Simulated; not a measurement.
## CdO (Monteponite): pressure against volume, fitted and tested on a withheld row

System: CdO (Monteponite), 1 Cd and 1 O in the cell, space group Fm-3m. From the study “CdO (Monteponite, Fm-3m): phonons against volume”.

Method: DFT PBEsol, scalar-relativistic, plane waves, PAW. Settings shared by all rows: cutoff 420 eV, 16×16×16 k-mesh, Methfessel-Paxton occupations, smearing width 0.2 eV, search for lower states off, PAW set soft 2. This functional closes the gap of a crystal that is a semiconductor, so the runs use smearing; on a Γ-centred mesh partly filled states at the band edge can then soften the optical modes and make the results hang on the k-mesh, which was not tested here.

Each row is one run; the cell is scaled evenly and the fractional positions agree within 0.0002.

Results; the value marked ? is withheld (times on 8 threads of Arm Neoverse V1, shared host):

```tsv
volume (Å³/atom)	pressure (GPa)	time
12.509	4.75	0.73 s
12.703	?	0.68 s
13.09	-2.09	0.7 s
13.283	-4.00	0.75 s
13.541	-6.31	0.72 s
```

**Question.** Fit the rows given and predict the pressure at volume = 12.703 Å³/atom.

**Law.** The bulk modulus is B = −dP/d ln V, and it changes with volume, so the pressure is fitted as a parabola in u = ln(V/13.09). In symbols, P = c0 + c1 u + c2 u², with pressure in GPa.

**Fit.** Least squares on 4 rows gives c0 = -2.0873, c1 = -135.722 and c2 = 327.575.

```tsv
volume (Å³/atom)	u	computed	fit	computed − fit
12.509	-0.0454	4.75	4.750	0.000
13.09	0	-2.09	-2.087	-0.003
13.283	0.014636	-4.00	-4.004	0.004
13.541	0.033874	-6.31	-6.309	-0.001
```

At V = 13.09, where u = 0, the slope gives B = −dP/d ln V = 136 GPa. The fit crosses zero pressure at u = -0.0148, V = 12.9 Å³/atom.

**Prediction.** At volume = 12.703 Å³/atom, u = -0.03001, so the law predicts 2.281 GPa. The computed value is 2.27 GPa, 0.011 below the prediction (0.5 % of it). The row lies between fitted rows, so this is an interpolation.

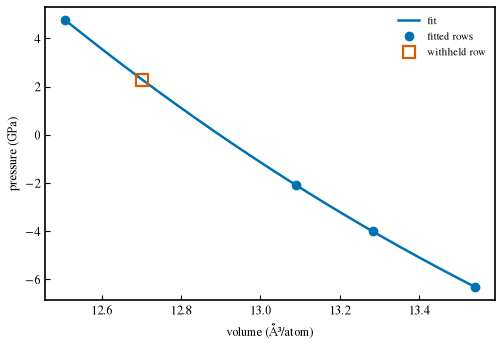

The rows, the fitted law and the withheld row.

[Logs are printed without paths, hosts, clocks, repeated set-up lines and the standing remarks that a program may print on its own settings, such as how far it seeks lower states.]

[Hosts, paths, dates, database ids (printed as entryN), source tags and the programs' standing remarks are cut or masked in the printed files.]

[A step with changed settings may run another functional than the one named; its input shows which.]
